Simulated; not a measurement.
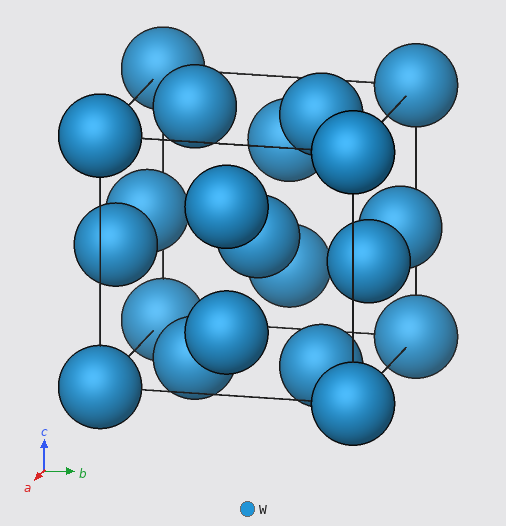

The image is a spheres-only drawing of a crystal, viewed slightly off an axis. The parallelepiped is the conventional unit cell.

Cell constants: a = 5.15 Å, b = 5.15 Å, c = 5.15 Å, α = 90.00°, β = 90.00°, γ = 90.00°.

How many atoms does the box hold, once sharing is allowed for?

8 (tungsten), counting shared atoms by their share.

Determine the space group.

Pm-3n (No. 223), with W on 2a and W on 6c.

Which known structure type is this?

Β-tungsten (A15) type.

It goes back to a structure as deposited in the Crystallography Open Database. The cell was then strained or its atoms displaced on purpose. The atoms were relaxed in a fixed cell with DFT, PBE, plane-wave PAW, scalar-relativistic, frozen cores.

At this level of theory the cell isn't at rest (stretched, at -11 GPa), so its distances can differ from those at equilibrium, the more so the softer the solid.

The run behind this (8 atoms in its input) took 44 s of wall time on one thread of Intel Xeon at 2.5 GHz (Skylake/Cascade Lake), with a peak memory of 0.58 GiB. The host was shared, and the program was a development build.
